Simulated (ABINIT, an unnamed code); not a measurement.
# Quasiparticle gap of CaF2 (Fluorite) in ABINIT, part 2 of 2

Wanted: ground state, empty states, screening and self-energy for CaF2 (Fluorite).

ABINIT 10.8.3; PBE and many-body steps on it, plane waves. Known limits of the many-body steps: not at the basis limit.

So far. Step 2 (Ground state): The gap is indirect, with the least direct gap 0.25 eV higher. Step 3 (Bands along the symmetry lines): The gap is 7.332 eV, as in the run before at this level.

## Step 4: Empty states on the mesh, 6×6×6 mesh, 385 bands

Level of this step: DFT, PBE, plane waves, norm-conserving pseudopotentials (ABINIT).

The sums over transitions need many empty states on a uniform mesh; this step solves for them.

File run.abi:

```
acell 3*1.0 Angstrom
rprim 
  -0.000000000000 2.731000000000 2.731000000000
  2.731000000000 0.000000000000 2.731000000000
  2.731000000000 2.731000000000 -0.000000000000
ntypat 2
znucl 20 9
natom 3
typat 1 2 2
xred 
  0.000000000000 0.000000000000 0.000000000000
  0.250000000000 0.250000000000 0.250000000000
  0.750000000000 0.750000000000 0.750000000000
pp_dirpath "pseudos"
pseudos "Ca.upf, F.upf"
ecut 36
ngkpt 6 6 6
nshiftk 1
shiftk 0 0 0
kptopt 1
chksymbreak 0
irdden 1
istwfk *1
nband 385
prtvol 0
optdriver 6
gwr_task "HDIAGO"
paral_kgb 0
occopt 1
indata_prefix "in"
outdata_prefix "out"
tmpdata_prefix "tmp"
```

Started as:

```console
OMP_NUM_THREADS=1 mpirun -n 4 abinit run.abi > log
```

Numbers of over 12 decimals in the logs are rounded to 6 here.

Log:

```text
[banner, memory and clock lines left out]
.Version 10.8.3 of ABINIT. v10.8.2 released Aug 2026.

 Symmetries : space group Fm -3 m (#225); Bravais cF (face-center cubic)
[... echo of the input left out ...]
== DATASET  1 ==================================================================
-   mpi_nproc: 4, omp_nthreads: 1 (-1 if OMP is not activated)

--- !DatasetInfo
iteration_state: {dtset: 1, }
dimensions: {natom: 3, nkpt: 16, mband: 385, nsppol: 1, nspinor: 1, nspden: 1, mpw: 2874, }
cutoff_energies: {ecut:  36.0, pawecutdg:  -1.0, }
electrons: {nelect:   2.40000000E+01, charge:   0.00000000E+00, occopt:   1.00000000E+00, tsmear:   1.00000000E-02, }

.Using double precision arithmetic; gwpc =  8

- Reading GS density from: in_DEN

--- Pseudopotential description ------------------------------------------------
- Ca Generated using ONCVPSP code by D. R. Hamann
- 20.00000  10.00000  171031                  znucl, zion, pspdat
12 -101130 2 -1 1766                          pspcod,pspxc,lmax,lloc,mmax
     nproj     2     2     2
  pspatm : epsatm=   12.33471919
         --- l  ekb(1:nproj) -->
             0   10.063789    0.972391
             1    3.049878    0.471799
             2   -3.406671   -1.078890
 pspatm: atomic psp has been read  and splines computed

- F Generated using ONCVPSP code by D. R. Hamann
-  9.00000   7.00000  171031                  znucl, zion, pspdat
12 -101130 2 -1 832                           pspcod,pspxc,lmax,lloc,mmax
     nproj     2     2     1
  pspatm : epsatm=    4.87625608
         --- l  ekb(1:nproj) -->
             0    6.519403    1.070094
             1   -3.955629   -1.291931
             2   -2.441503
 pspatm: atomic psp has been read  and splines computed

   5.30093553E+02                                ecore*ucvol(ha*bohr**3)

 Total charge density [el/Bohr^3]
)     Maximum=    1.4530E+00  at reduced coord.    0.7500    0.7750    0.8000
)     Minimum=    9.0567E-04  at reduced coord.    0.5000    0.5000    0.5000
   Integrated=    2.4000E+01

 === KS gaps after direct diagonalization ===
 Indirect band gap semiconductor
 Fundamental gap:     7.332 (eV)
   VBM:     1.210 (eV) at k: [ 5.0000E-01,  5.0000E-01,  0.0000E+00]
   CBM:     8.542 (eV) at k: [ 0.0000E+00,  0.0000E+00,  0.0000E+00]
 Direct gap:         7.585 (eV) at k: [ 0.0000E+00,  0.0000E+00,  0.0000E+00]

== END DATASET(S) ==============================================================

 -outvars: echo values of variables after computation  --------
           etotal      0.0000000000E+00
            nband         385
             nkpt          16
          spgroup         225
 [... the other variables as echoed above ...]

 Calculation completed.
```

Numbers from this step:

```yaml
gap: 7.332 eV
k_of_the_valence_top: 0.5, 0.5, 0
k_of_the_conduction_bottom: 0, 0, 0
least_direct_gap: 7.585 eV
k_points_computed: 16
lowest_point_of_the_top_converged_band_above_the_valence_top: 240.7299 eV
```

On this mesh the gap is 7.332 eV.

## Step 5: Screening, 6×6×6 mesh, 161 bands, screening to 212.2 eV

The RPA dielectric matrix is built and inverted for each q.

This step: RPA screening on PBE, plane waves, norm-conserving pseudopotentials.

run.abi, as its differences from that of step 4:

```diff
@@ -21,10 +21,11 @@
 chksymbreak 0
-irdden 1
 istwfk *1
-nband 385
-prtvol 0
-optdriver 6
-gwr_task "HDIAGO"
-paral_kgb 0
 occopt 1
+irdwfk 1
+optdriver 3
+nband 161
+ecuteps 7.8
+inclvkb 2
+awtr 1
+symchi 1
 indata_prefix "in"
```

Log:

```text
.Version 10.8.3 of ABINIT. v10.8.2 released Aug 2026.

 Symmetries : space group Fm -3 m (#225); Bravais cF (face-center cubic)
[... echo of the input left out ...]
== DATASET  1 ==================================================================
-   mpi_nproc: 4, omp_nthreads: 1 (-1 if OMP is not activated)

--- !DatasetInfo
iteration_state: {dtset: 1, }
dimensions: {natom: 3, nkpt: 16, mband: 161, nsppol: 1, nspinor: 1, nspden: 1, mpw: 2874, }
cutoff_energies: {ecut:  36.0, pawecutdg:  -1.0, }
electrons: {nelect:   2.40000000E+01, charge:   0.00000000E+00, occopt:   1.00000000E+00, tsmear:   1.00000000E-02, }

 SCREENING: Calculation of the susceptibility and dielectric matrices

 Based on a program developped by R.W. Godby, V. Olevano, G. Onida, and L. Reining.
 Incorporated in ABINIT by V. Olevano, G.-M. Rignanese, and M. Torrent.
.Using double precision arithmetic ; gwpc =  8

[... cell and pseudopotentials left out ...]
--------------------------------------------------------------------------------

 ==== K-mesh for the wavefunctions ====
 Number of points in the irreducible wedge :    16
[... list of points left out ...]
 Together with 48 symmetry operations and time-reversal symmetry
 yields   216 points in the full Brillouin Zone.

 ==== Q-mesh for the screening function ====
 Number of points in the irreducible wedge :    16
[... list of points left out ...]
 Together with 48 symmetry operations and time-reversal symmetry
 yields   216 points in the full Brillouin Zone.

 setmesh: FFT mesh size selected  =    30x   30x   30
          total number of points  =        27000

 vcoul_init : cutoff-mode = AUXILIARY_FUNCTION
 q-points for optical limit:   1
     1)      0.000010    0.000020    0.000030

- screening: taking advantage of time-reversal symmetry
- Maximum band index for partially occupied states nbvw = 12
- Remaining bands to be divided among processors   nbcw = 149
- Number of bands treated by each node ~37

 Number of electrons calculated from density =   24.0000; Expected =   24.0000
 average of density, n =  0.087301
 r_s =    1.3984
 omega_plasma =   28.5013 [eV]

 calculating chi0 at frequencies [eV] :
  1    0.000000E+00    0.000000E+00
  2    0.000000E+00    2.850135E+01

--------------------------------------------------------------------------------
  q-point number  1        q = ( 0.000000, 0.000000, 0.000000) [r.l.u.]
--------------------------------------------------------------------------------
[... chi0 elements left out ...]
 For q-point:  0.000010 0.000020 0.000030
  dielectric constant =   2.1787
  dielectric constant without local fields =   2.3653

  Average fulfillment of the sum rule on Im[epsilon] for q-point    1 :     73.10  [%]
[... wings left out ...]
  q-point number  2        q = ( 0.166667, 0.000000, 0.000000) [r.l.u.]
--------------------------------------------------------------------------------
[... chi0 elements left out ...]
  Average fulfillment of the sum rule on Im[epsilon] for q-point    2 :     82.83  [%]

 [... 14 further q-points ...]
```

Numbers from this step:

```
ε∞ with local fields, on this mesh, along the program's q direction : 2.179
the same without local fields                                       : 2.365
plasma frequency                                                    : 28.50 eV
plane waves in the screening matrix                                 : 283
```

Local fields lower ε∞ by 8 %.

## Step 6: Self-energy, 6×6×6 mesh, 161 bands, screening to 212.2 eV

The self-energy is evaluated for the states that the input lists, and the levels follow from it, in one-shot runs by the linearised quasiparticle equation.

This step: G0W0 on PBE, plane waves, norm-conserving pseudopotentials.

run.abi, as its differences from that of step 5:

```diff
@@ -24,8 +24,17 @@
 irdwfk 1
-optdriver 3
+optdriver 4
 nband 161
+gwcalctyp 0
+ecutsigx 36
+symsigma 1
+nkptgw 2
+kptgw 
+  0.5000000000 0.5000000000 0.0000000000
+  0.0000000000 0.0000000000 0.0000000000
+bdgw 
+  10 14
+  10 15
 ecuteps 7.8
-inclvkb 2
-awtr 1
-symchi 1
+irdscr 1
+ppmodel 1
 indata_prefix "in"
```

Log:

```text
.Version 10.8.3 of ABINIT. v10.8.2 released Aug 2026.

 Symmetries : space group Fm -3 m (#225); Bravais cF (face-center cubic)
[... echo of the input left out ...]
== DATASET  1 ==================================================================
-   mpi_nproc: 4, omp_nthreads: 1 (-1 if OMP is not activated)

--- !DatasetInfo
iteration_state: {dtset: 1, }
dimensions: {natom: 3, nkpt: 16, mband: 161, nsppol: 1, nspinor: 1, nspden: 1, mpw: 2874, }
cutoff_energies: {ecut:  36.0, pawecutdg:  -1.0, }
electrons: {nelect:   2.40000000E+01, charge:   0.00000000E+00, occopt:   1.00000000E+00, tsmear:   1.00000000E-02, }

 SIGMA: Calculation of the GW corrections

 Based on a program developped by R.W. Godby, V. Olevano, G. Onida, and L. Reining.
 Incorporated in ABINIT by V. Olevano, G.-M. Rignanese, and M. Torrent.
.Using double precision arithmetic ; gwpc =  8

[... cell and pseudopotentials left out ...]
--------------------------------------------------------------------------------

 ==== K-mesh for the wavefunctions ====
 Number of points in the irreducible wedge :    16
[... list of points left out ...]
 Together with 48 symmetry operations and time-reversal symmetry
 yields   216 points in the full Brillouin Zone.

 ==== Q-mesh for screening function ====
 Number of points in the irreducible wedge :    16
[... list of points left out ...]
 Together with 48 symmetry operations and time-reversal symmetry
 yields   216 points in the full Brillouin Zone.

 vcoul_init : cutoff-mode = AUXILIARY_FUNCTION
 q-points for optical limit:   1
     1)      0.000010    0.000020    0.000030
 setmesh: FFT mesh size selected  =    40x   40x   40
          total number of points  =        64000

 Number of electrons calculated from density =   24.0000; Expected =   24.0000
 average of density, n =  0.087301
 r_s =    1.3984
 omega_plasma =   28.5013 [eV]

 === KS Band Gaps ===
  >>>> For spin  1
   Minimum direct gap =   7.5850 [eV], located at k-point      :   0.0000  0.0000  0.0000
   Fundamental gap    =   7.3322 [eV], Top of valence bands at :   0.5000  0.5000  0.0000
                                       Bottom of conduction at :   0.0000  0.0000  0.0000
 SIGMA fundamental parameters:
 PLASMON POLE MODEL  1
 number of plane-waves for SigmaX                 2741
 number of plane-waves for SigmaC and W            283
 number of plane-waves for wavefunctions          2741
 number of bands                                   161
 number of independent spin polarizations            1
 number of spinorial components                      1
 number of k-points in IBZ                          16
 number of q-points in IBZ                          16
 number of symmetry operations                      48
 number of k-points in BZ                          216
 number of q-points in BZ                          216
 number of frequencies for dSigma/dE                 9
 frequency step for dSigma/dE [eV]                0.25
 number of omega for Sigma on real axis              0
 max omega for Sigma on real axis  [eV]           0.00
 zcut for avoiding poles [eV]                     0.10

 EPSILON^-1 parameters (SCR file):
 dimension of the eps^-1 matrix on file            283
 dimension of the eps^-1 matrix used               283
 number of plane-waves for wavefunctions          2741
 number of bands                                   161
 number of q-points in IBZ                          16
 number of frequencies                               2
 number of real frequencies                          1
 number of imag frequencies                          1

 matrix elements of self-energy operator (all in [eV])

 Perturbative Calculation

--- !SelfEnergy_ee
iteration_state: {dtset: 1, }
kpoint     : [   0.500,    0.500,    0.000, ]
spin       : 1
KS_gap     :    8.145
QP_gap     :   12.500
Delta_QP_KS:    4.355
data: !SigmaeeData |
     Band     E0 <VxcDFT>   SigX SigC(E0)      Z dSigC/dE  Sig(E)    E-E0       E
       10   0.851 -22.573 -30.137   4.902   0.814  -0.229 -24.739  -2.166  -1.315
       11   0.851 -22.573 -30.137   4.902   0.814  -0.229 -24.739  -2.166  -1.315
       12   1.210 -23.182 -30.767   4.986   0.813  -0.230 -25.296  -2.113  -0.904
       13   9.354 -13.312  -7.386  -3.368   0.876  -0.141 -11.070   2.242  11.596
       14  10.751 -15.901  -8.408  -3.998   0.872  -0.147 -12.853   3.048  13.799

--- !SelfEnergy_ee
iteration_state: {dtset: 1, }
kpoint     : [   0.000,    0.000,    0.000, ]
spin       : 1
KS_gap     :    7.585
QP_gap     :   10.662
Delta_QP_KS:    3.077
data: !SigmaeeData |
     Band     E0 <VxcDFT>   SigX SigC(E0)      Z dSigC/dE  Sig(E)    E-E0       E
       10   0.957 -22.744 -30.353   4.929   0.814  -0.229 -24.925  -2.181  -1.224
       11   0.957 -22.744 -30.353   4.929   0.814  -0.229 -24.925  -2.181  -1.224
       12   0.957 -22.744 -30.353   4.929   0.814  -0.229 -24.925  -2.181  -1.224
       13   8.542  -9.286  -5.120  -3.159   0.890  -0.124  -8.390   0.896   9.437
       14  10.399 -14.763  -7.265  -4.049   0.874  -0.144 -11.748   3.015  13.415
       15  10.399 -14.763  -7.265  -4.049   0.874  -0.144 -11.748   3.015  13.415

== END DATASET(S) ==============================================================
================================================================================

 -outvars: echo values of variables after computation  --------
           etotal      0.0000000000E+00
            nband         161
             nkpt          16
          spgroup         225
 [... the other variables as echoed above ...]

 Calculation completed.
```

This step gave:

```
G0W0 gap on the points computed              : 10.34 eV
starting gap on the mesh                     : 7.332 eV
k of the valence top                         : 0.5, 0.5, 0
k of the conduction bottom                   : 0, 0, 0
Z at the valence top                         : 0.813
Z at the conduction bottom                   : 0.89
least direct G0W0 gap on the computed points : 10.66 eV
```

The gap on the mesh goes from 7.33 eV to 10.34 eV, a correction of +3.01 eV.

Limits: finite bands, cutoff and mesh. v1 is the top filled band, c1 the lowest empty one. The levels before and after the correction (eV, zero at the valence-band top of each column):

```csv
,conduction bottom,valence top
Kohn-Sham,7.33,0.00
G0W0,10.34,0.00
```

```csv
,level,energy (eV)
Kohn-Sham,(0.5 0.5 0) v3-v2,-0.358
Kohn-Sham,(0.5 0.5 0) v1,0.000
Kohn-Sham,(0.5 0.5 0) c1,8.145
Kohn-Sham,(0.5 0.5 0) c2,9.541
Kohn-Sham,Γ v3-v1,-0.253
Kohn-Sham,Γ c1,7.332
Kohn-Sham,Γ c2-c3,9.190
G0W0,(0.5 0.5 0) v3-v2,-0.411
G0W0,(0.5 0.5 0) v1,0.000
G0W0,(0.5 0.5 0) c1,12.500
G0W0,(0.5 0.5 0) c2,14.703
G0W0,Γ v3-v1,-0.320
G0W0,Γ c1,10.341
G0W0,Γ c2-c3,14.319
```

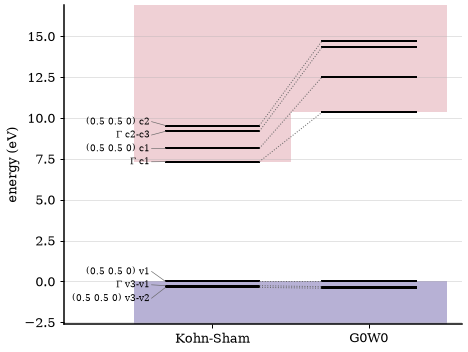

Levels before and after the correction. Shaded: valence and conduction bands.

## Step 8: Summary of results

| Quantity | Value |
| --- | --- |
| PBE gap | 7.33 eV, indirect |
| G0W0 gap on the mesh | 10.34 eV |
| GW settings | 6×6×6 mesh, 161 bands, screening to 212.2 eV, Godby-Needs plasmon pole |
| known limits | not at the basis limit |

What this shows: G0W0 moves the gap on the mesh from 7.33 eV to 10.34 eV (+3.01 eV), with Z of 0.81 and 0.89 at the edges. Local fields lower the RPA ε∞ on this mesh from 2.37 to 2.18. Only 2 of the mesh's irreducible points were corrected, so a valley elsewhere could overtake. The dearest step here is «screening». Bands and cutoff are finite, so the gap is not at the basis limit. The miss can reach some tenths of an eV and take either sign; the mesh is an error of its own. In the G0W0 run levels were corrected at 2 k points alone, so a gap called «on the mesh» is the least over those, and an edge elsewhere would be missed.

[Paths, hosts, dates, memory and timing lines, banners, echoed tables and standing remarks are left out of the program output.]

[Logs are printed without paths, hosts, clocks, repeated set-up lines and the standing remarks that a program may print on its own settings, such as how far it seeks lower states.]

[Runs of the session that timed out or met a known fault of the program may be left out.]

[Hosts, paths, dates, database ids (printed as entryN), source tags and the programs' standing remarks are cut or masked in the printed files.]

[G0W0 gaps are taken among the corrected bands and points alone; a level outside them can change the order at an edge.]

[Where the unnamed code stands beside ABINIT at settings called matched, ABINIT's density can come from a denser mesh and the files from another edition; pairs whose starting gaps differed by over 0.03 eV were left out, so agreement reads better than it is.]
